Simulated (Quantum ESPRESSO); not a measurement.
# Angle-resolved view of monolayer Al2ZnS4, part 2 of 8

Wanted: the bands by layer, the work function or ionisation potential, and valence spectra of monolayer Al2ZnS4.

Quantum ESPRESSO 7.5; DFT, PBEsol, plane waves, ultrasoft GBRV pseudopotentials, scalar-relativistic.

So far, gap on the k-mesh (eV): step 2 (the crystal that the slab is cut from) 0.386.

## Step 3: Relaxing the atoms

System of this step: Al2ZnS4. The cell holds 7 atoms: 4 S, 2 Al and 1 Zn. Its edges and angles: a = 3.696 Å, b = 3.696 Å, c = 23.984 Å, α = 90.0°, β = 90.0°, γ = 120.0°. It derives from Al2ZnS4. How the cell was made: sheets cut from a layered crystal; 1 sheet. Regions: L1, 1 atom (1 S); L2, 1 atom (1 Al); L3, 1 atom (1 S); in, 2 atoms (1 Al and 1 S); rest, 2 atoms (1 Zn and 1 S). Vacuum lies along c.

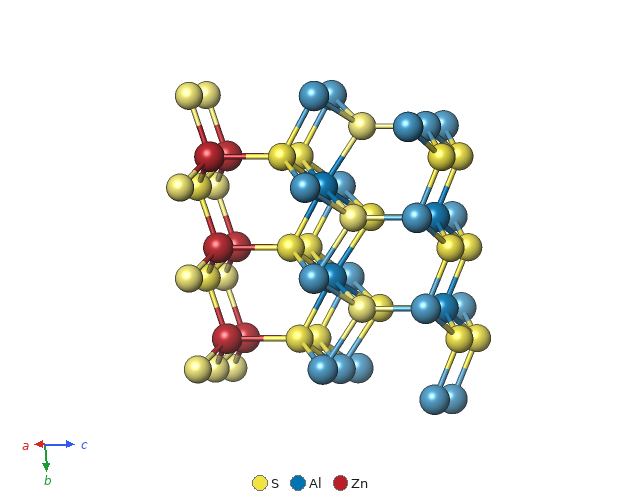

The cell of this step (sulfur yellow, aluminium blue, zinc red). 1×2×1 cells are drawn. Some periodic images of atoms are drawn too.

The cut or typed positions aren't at rest, and spectra shift with geometry, so the relaxation comes first. A dipole correction cancels the field between unlike faces. A dispersion term is on.

relax.in reads:

```
&control
  calculation = 'relax'
  prefix = 'pes'
  outdir = './tmp'
  pseudo_dir = './pp'
  tprnfor = .true.
  nstep = 45
  forc_conv_thr = 0.00117
  tefield = .true.
  dipfield = .true.
/
&system
  ibrav = 0
  nat = 7
  ntyp = 3
  ecutwfc = 40.0
  ecutrho = 200.0
  occupations = 'smearing'
  nbnd = 33
  smearing = 'fd'
  degauss = 0.00147
  vdw_corr = 'dft-d3'
  dftd3_version = 4
  edir = 3
  emaxpos = 0.98
  eopreg = 0.04
  eamp = 0.0
/
&electrons
  conv_thr = 4.2e-08
  mixing_beta = 0.3
  electron_maxstep = 120
  mixing_mode = 'local-TF'
/
&ions
/
ATOMIC_SPECIES
S 32.0600 s_pbesol_v1.4.uspp.F.UPF
Al 26.9815 al_pbesol_v1.uspp.F.UPF
Zn 65.3800 zn_pbesol_v1.uspp.F.UPF
CELL_PARAMETERS angstrom
 3.696130227 0.000000000 0.000000000
 -1.848065114 3.200942672 0.000000000
 0.000000000 0.000000000 23.983768179
ATOMIC_POSITIONS crystal
S 0.000000000 0.000000000 0.687288505
Al 0.333333333 0.666666667 0.650726806
S 0.333333333 0.666666667 0.556382040
Al 0.666666667 0.333333333 0.498021291
S 0.000000000 0.000000000 0.450509445
Zn 0.000000000 0.000000000 0.343152943
S 0.666666667 0.333333333 0.312711495
K_POINTS automatic
6 6 1 0 0 0
```

Launch:

```sh
> OMP_NUM_THREADS=1 mpirun -n 4 pw.x -nk 4 -in relax.in > relax.out
```

The program printed:

```text
[banner, memory and clock lines left out]
Program PWSCF v.7.5 starts

          URL

     Presently no symmetry can be used with electric field

     G-vector sticks info

     bravais-lattice index     =            0
     lattice parameter (alat)  =       6.9847  a.u.
     unit-cell volume          =    1914.8695 (a.u.)^3
     number of atoms/cell      =            7
     number of atomic types    =            3
     number of electrons       =        50.00
     number of Kohn-Sham states=           33
     kinetic-energy cutoff     =      40.0000  Ry
     charge density cutoff     =     200.0000  Ry
     scf convergence threshold =      4.2E-08
     mixing beta               =       0.3000
     number of iterations used =            8  local-TF  mixing
     energy convergence thresh.=      1.0E-04
     force convergence thresh. =      1.2E-03
     Exchange-correlation= SLA  PW   PSX  PSC
                           (   1   4  10   8   0   0   0)
     nstep                     =           45

     celldm(1)=   6.984674  celldm(2)=   0.000000  celldm(3)=   0.000000
     celldm(4)=   0.000000  celldm(5)=   0.000000  celldm(6)=   0.000000

     crystal axes: (cart. coord. in units of alat)
               a(1) = (   1.000000   0.000000   0.000000 )
               a(2) = (  -0.500000   0.866025   0.000000 )
               a(3) = (   0.000000   0.000000   6.488886 )

     reciprocal axes: (cart. coord. in units 2 pi/alat)
               b(1) = (  1.000000  0.577350 -0.000000 )
               b(2) = (  0.000000  1.154701  0.000000 )
               b(3) = (  0.000000 -0.000000  0.154110 )

     PseudoPot. # 1 for S  read from file:
     ./pp/s_pbesol_v1.4.uspp.F.UPF
     Pseudo is Ultrasoft + core correction, Zval =  6.0
     Generated by new atomic code, or converted to UPF format
     Using radial grid of  907 points,  6 beta functions with:
                l(1) =   0
                l(2) =   0
                l(3) =   1
                l(4) =   1
                l(5) =   2
                l(6) =   2
     Q(r) pseudized with  8 coefficients,  rinner =    1.300   1.300   1.300
                                                       1.300   1.300

     PseudoPot. # 2 for Al read from file:
     ./pp/al_pbesol_v1.uspp.F.UPF
     Pseudo is Ultrasoft + core correction, Zval =  3.0
     Generated by new atomic code, or converted to UPF format
     Using radial grid of  893 points,  3 beta functions with:
                l(1) =   0
                l(2) =   1
                l(3) =   2
     Q(r) pseudized with  8 coefficients,  rinner =    0.900   0.900   0.900
                                                       0.900   0.900

     PseudoPot. # 3 for Zn read from file:
     ./pp/zn_pbesol_v1.uspp.F.UPF
     Pseudo is Ultrasoft, Zval = 20.0
     Generated by new atomic code, or converted to UPF format
     Using radial grid of  943 points,  6 beta functions with:
                l(1) =   0
                l(2) =   0
                l(3) =   1
                l(4) =   1
                l(5) =   2
                l(6) =   2
     Q(r) pseudized with  8 coefficients,  rinner =    1.100   1.100   1.100
                                                       1.100   1.100

     atomic species   valence    mass     pseudopotential
     S                 6.00    32.06000     S ( 1.00)
     Al                3.00    26.98150     Al( 1.00)
     Zn               20.00    65.38000     Zn( 1.00)

     No symmetry found

   Cartesian axes

     site n.     atom                  positions (alat units)
         1        S      tau(   1) = (   0.0000000   0.0000000   4.4597369  )
         2        Al     tau(   2) = (  -0.0000000   0.5773503   4.2224921  )
         3        S      tau(   3) = (  -0.0000000   0.5773503   3.6102997  )
         4        Al     tau(   4) = (   0.5000000   0.2886751   3.2316034  )
         5        S      tau(   5) = (   0.0000000   0.0000000   2.9233045  )
         6        Zn     tau(   6) = (   0.0000000   0.0000000   2.2266804  )
         7        S      tau(   7) = (   0.5000000   0.2886751   2.0291493  )

     DFT-D3 Dispersion Correction (3-body terms):
       Reference C6 values for interpolation:

         atom   Coordination number   C6
         Al         0.000          1081.08
         Al         0.965           875.51
         Al         1.931           513.50
         Al         2.915           307.19
         S          0.000           268.01
         S          0.995           261.99
         S          1.990           251.62
         Zn         0.000           681.04
         Zn         1.942           306.91

       Values used:

         atom   Coordination number  R0_AB[au]  C6      C8
         S          3.083            3.128    251.62  12327.26
         Al         4.304            3.789    307.19  29441.30
         S          3.947            3.128    251.62  12327.25
         Al         5.877            3.789    307.19  29441.29
         S          3.974            3.128    251.62  12327.25
         Zn         4.007            3.053    306.91  23930.67
         S          3.076            3.128    251.62  12327.26

         Molecular C6 ( Ry / a.u.^6 ) =     13391.37

     number of k points=    20  Fermi-Dirac smearing, width (Ry)=  0.0015
                       cart. coord. in units 2pi/alat
        k(    1) = (   0.0000000   0.0000000   0.0000000), wk =   0.0555556
        k(    2) = (   0.0000000   0.1924501   0.0000000), wk =   0.1111111
        k(    3) = (   0.0000000   0.3849002   0.0000000), wk =   0.1111111
        k(    4) = (   0.0000000  -0.5773503   0.0000000), wk =   0.0555556
        k(    5) = (   0.1666667   0.0962250   0.0000000), wk =   0.1111111
        k(    6) = (   0.1666667   0.2886751   0.0000000), wk =   0.1111111
        k(    7) = (   0.1666667   0.4811252   0.0000000), wk =   0.1111111
        k(    8) = (   0.1666667  -0.4811252   0.0000000), wk =   0.1111111
        k(    9) = (   0.1666667  -0.2886751   0.0000000), wk =   0.1111111
        k(   10) = (   0.1666667  -0.0962250   0.0000000), wk =   0.1111111
        k(   11) = (   0.3333333   0.1924501   0.0000000), wk =   0.1111111
        k(   12) = (   0.3333333   0.3849002   0.0000000), wk =   0.1111111
        k(   13) = (   0.3333333   0.5773503   0.0000000), wk =   0.1111111
        k(   14) = (   0.3333333  -0.3849002   0.0000000), wk =   0.1111111
        k(   15) = (   0.3333333  -0.1924501   0.0000000), wk =   0.1111111
        k(   16) = (   0.3333333   0.0000000   0.0000000), wk =   0.1111111
[...]
Forces acting on atoms (cartesian axes, Ry/au):

     atom    1 type  1   force =     0.00000004    0.00000001    0.00144018
     atom    2 type  2   force =    -0.00000002    0.00000005   -0.00101429
     atom    3 type  1   force =    -0.00000001    0.00000004   -0.00256466
     atom    4 type  2   force =    -0.00000000    0.00000002   -0.00383508
     atom    5 type  1   force =     0.00000002    0.00000003    0.00356247
     atom    6 type  3   force =     0.00000058    0.00000002    0.00270556
     atom    7 type  1   force =    -0.00000061   -0.00000016   -0.00029418

     Total force =     0.006670     Total SCF correction =     0.000103
     Energy error            =      5.8E-05 Ry
     Gradient error          =      3.8E-03 Ry/Bohr

     number of scf cycles    =  12
     number of bfgs steps    =  11

     energy             old  =    -571.1628182311 Ry
     energy             new  =    -571.1628766041 Ry

     CASE: energy            _new < energy            _old

     new trust radius        =       0.0282946755 bohr
     new conv_thr            =       0.0000000004 Ry

ATOMIC_POSITIONS (crystal)
S                0.0000000085        0.0000001990        0.6849961902
Al               0.3333333365        0.6666668518        0.6474767252
S                0.3333333182        0.6666667822        0.5559696484
Al               0.6666666941        0.3333335800        0.4974300929
S                0.0000000157        0.0000002219        0.4518749578
Zn              -0.0000001716       -0.0000005967        0.3427190178
S                0.6666667985        0.3333329618        0.3183258927

     XML data file
     NEW-OLD atomic charge density approx. for the potential

[...]
per-process dynamical memory:   116.8 Mb

     Self-consistent Calculation

[...]
Threshold (ethr) on eigenvalues was too large:
     Diagonalizing with lowered threshold

[...]
total energy              =    -571.16295729 Ry
     estimated scf accuracy    <       0.00000246 Ry

     iteration #  6     ecut=    40.00 Ry     beta= 0.30
     Davidson diagonalization with overlap
     ethr =  4.93E-09,  avg # of iterations =  2.0

     negative rho (up, down):  4.314E-04 0.000E+00

     Adding external electric field

     Computed dipole along edir(3) :
        Dipole                0.3955 Ry au,          1.0053 Debye
        Dipole field          0.0026 Ry au,

        Potential amp.       -0.2259 Ry
        Total length         43.5098 bohr

     total energy              =    -571.16295755 Ry
     estimated scf accuracy    <       0.00000047 Ry

     iteration #  7     ecut=    40.00 Ry     beta= 0.30
     Davidson diagonalization with overlap
     ethr =  9.41E-10,  avg # of iterations =  2.2

     negative rho (up, down):  4.258E-04 0.000E+00

     Adding external electric field

     Computed dipole along edir(3) :
        Dipole                0.3957 Ry au,          1.0058 Debye
        Dipole field          0.0026 Ry au,

        Potential amp.       -0.2260 Ry
        Total length         43.5098 bohr

     total energy              =    -571.16295751 Ry
     estimated scf accuracy    <       0.00000026 Ry

     iteration #  8     ecut=    40.00 Ry     beta= 0.30
     Davidson diagonalization with overlap
     ethr =  5.29E-10,  avg # of iterations =  2.0

     negative rho (up, down):  4.234E-04 0.000E+00

     Adding external electric field

     Computed dipole along edir(3) :
        Dipole                0.3959 Ry au,          1.0063 Debye
        Dipole field          0.0026 Ry au,

        Potential amp.       -0.2261 Ry
        Total length         43.5098 bohr

     total energy              =    -571.16295753 Ry
     estimated scf accuracy    <       0.00000008 Ry

     iteration #  9     ecut=    40.00 Ry     beta= 0.30
     Davidson diagonalization with overlap
     ethr =  1.64E-10,  avg # of iterations =  2.1

     negative rho (up, down):  4.169E-04 0.000E+00

     Adding external electric field

     Computed dipole along edir(3) :
        Dipole                0.3959 Ry au,          1.0062 Debye
        Dipole field          0.0026 Ry au,

        Potential amp.       -0.2261 Ry
        Total length         43.5098 bohr

     total energy              =    -571.16295756 Ry
     estimated scf accuracy    <       0.00000002 Ry

     iteration # 10     ecut=    40.00 Ry     beta= 0.30
     Davidson diagonalization with overlap
     ethr =  4.72E-11,  avg # of iterations =  3.3

     negative rho (up, down):  4.140E-04 0.000E+00

     Adding external electric field

     Computed dipole along edir(3) :
        Dipole                0.3958 Ry au,          1.0061 Debye
        Dipole field          0.0026 Ry au,

        Potential amp.       -0.2261 Ry
        Total length         43.5098 bohr

     total energy              =    -571.16295756 Ry
     estimated scf accuracy    <          6.4E-09 Ry

     iteration # 11     ecut=    40.00 Ry     beta= 0.30
     Davidson diagonalization with overlap
     ethr =  1.28E-11,  avg # of iterations =  2.7

     negative rho (up, down):  4.120E-04 0.000E+00

     Adding external electric field

     Computed dipole along edir(3) :
        Dipole                0.3958 Ry au,          1.0061 Debye
        Dipole field          0.0026 Ry au,

        Potential amp.       -0.2261 Ry
        Total length         43.5098 bohr

     total energy              =    -571.16295757 Ry
     estimated scf accuracy    <          2.8E-09 Ry

     iteration # 12     ecut=    40.00 Ry     beta= 0.30
     Davidson diagonalization with overlap
     ethr =  5.52E-12,  avg # of iterations =  2.0

     negative rho (up, down):  4.065E-04 0.000E+00

     Adding external electric field

     Computed dipole along edir(3) :
        Dipole                0.3958 Ry au,          1.0061 Debye
        Dipole field          0.0026 Ry au,

        Potential amp.       -0.2260 Ry
        Total length         43.5098 bohr

     total energy              =    -571.16295758 Ry
     estimated scf accuracy    <          8.9E-10 Ry

     iteration # 13     ecut=    40.00 Ry     beta= 0.30
     Davidson diagonalization with overlap
     ethr =  1.79E-12,  avg # of iterations =  2.3

     negative rho (up, down):  4.038E-04 0.000E+00

     Adding external electric field

     Computed dipole along edir(3) :
        Dipole                0.3958 Ry au,          1.0061 Debye
        Dipole field          0.0026 Ry au,

        Potential amp.       -0.2261 Ry
        Total length         43.5098 bohr

     End of self-consistent calculation

          k = 0.0000 0.0000 0.0000 (  8113 PWs)   bands (ev):

[...]
4.6343

          k = 0.0000 0.1925 0.0000 (  8104 PWs)   bands (ev):

[...]
5.1896

          k = 0.0000 0.3849 0.0000 (  8184 PWs)   bands (ev):

[...]
5.4494

          k = 0.0000-0.5774 0.0000 (  8200 PWs)   bands (ev):

[...]
5.9706

          k = 0.1667 0.0962 0.0000 (  8104 PWs)   bands (ev):

[...]
5.1896

          k = 0.1667 0.2887 0.0000 (  8189 PWs)   bands (ev):

[...]
-4.5335  -4.2781  -3.7562  -2.7789  -2.4497  -2.2445  -1.5826  -0.5133
    -0.0259   2.3857   2.9329   3.0513   3.5696   4.5756   4.8260   5.2211
     5.3493

          k = 0.1667 0.4811 0.0000 (  8205 PWs)   bands (ev):

  -123.8509 -78.1961 -78.1665 -78.1664 -14.0521 -13.3560 -12.4672 -10.9133
    -7.5203  -6.6259  -5.5505  -5.5029  -5.4524  -5.3256  -5.2246  -5.1358
    -4.9634  -4.6030  -4.0201  -3.6111  -3.1729  -2.6044  -1.8437  -1.3079
     0.1190   1.7742   2.6036   2.9954   4.0210   4.6021   5.3490   5.7862
     6.1107

          k = 0.1667-0.4811 0.0000 (  8205 PWs)   bands (ev):

  -123.8509 -78.1961 -78.1665 -78.1664 -14.0521 -13.3560 -12.4672 -10.9133
    -7.5203  -6.6259  -5.5505  -5.5029  -5.4524  -5.3256  -5.2246  -5.13
[key lines of the parts left out:]
the Fermi energy is     0.8501 ev
convergence has been achieved in  13 iterations
```

Run time: 11 min. Hardware: 4 MPI ranks of Arm Neoverse V2, shared host; 43 min of CPU time.

Relaxation path:

| step | energy less that of the first step (eV) | largest force (eV/Å) |
| --- | --- | --- |
| 1 | 0.0000 | 0.6901 |
| 2 | -0.0180 | 0.4538 |
| 3 | -0.0335 | 0.3600 |
| 4 | -0.0462 | 0.2602 |
| 5 | -0.0508 | 0.2619 |
| 6 | -0.0552 | 0.1368 |
| 7 | -0.0574 | 0.0779 |
| 8 | -0.0580 | 0.0872 |
| 9 | -0.0587 | 0.0938 |
| 10 | -0.0596 | 0.0946 |
| 11 | -0.0603 | 0.1001 |
| 12 | -0.0611 | 0.0986 |
| 13 | -0.0622 | 0.0995 |
| 14 | -0.0633 | 0.1037 |
| 15 | -0.0636 | 0.0646 |
| 16 | -0.0638 | 0.0304 |
| 17 | -0.0639 | 0.0260 |

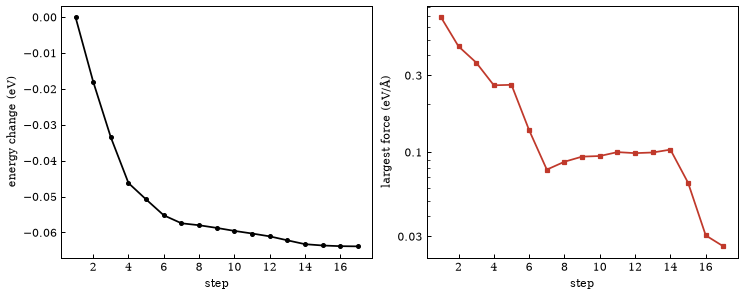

Energy and largest force along the relaxation.

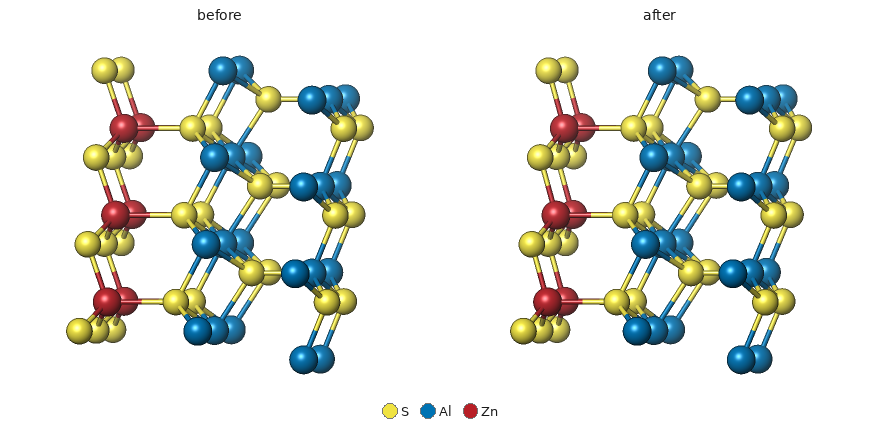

Before and after, at one scale.

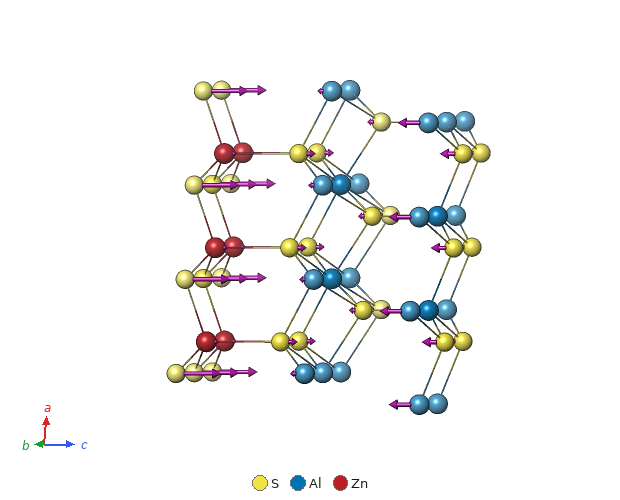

Displacements in the relaxation, exaggerated; the longest in the cell stands for 0.15 Å. 2×1×1 cells are drawn. Some periodic images of atoms are drawn too.

The atoms that moved most (Å):

```csv
atom,dx,dy,dz,length
S7,0.000,0.000,0.151,0.151
Al2,0.000,0.000,-0.090,0.090
S1,0.000,0.000,-0.062,0.062
S5,0.000,0.000,0.037,0.037
S3,0.000,0.000,-0.026,0.026
Al4,0.000,0.000,-0.025,0.025
Zn6,0.000,0.000,0.015,0.015
```

Numbers from this step:

```
free energy  : -7771.0696 eV
Fermi energy : 0.8352 eV
```

The relaxation ends 9.1 meV an atom lower, with a largest force of 0.026 eV/Å.

(Part 2 of 8 ends here.)

[Logs are printed without paths, hosts, clocks, repeated set-up lines and the standing remarks that a program may print on its own settings, such as how far it seeks lower states.]

[Hosts, paths, dates, database ids (printed as entryN), source tags and the programs' standing remarks are cut or masked in the printed files.]

[Maps of the electrostatic potential energy from the unnamed code leave out the sawtooth potential of an applied field or a dipole correction, so their vacuum need not be flat; work functions include it.]
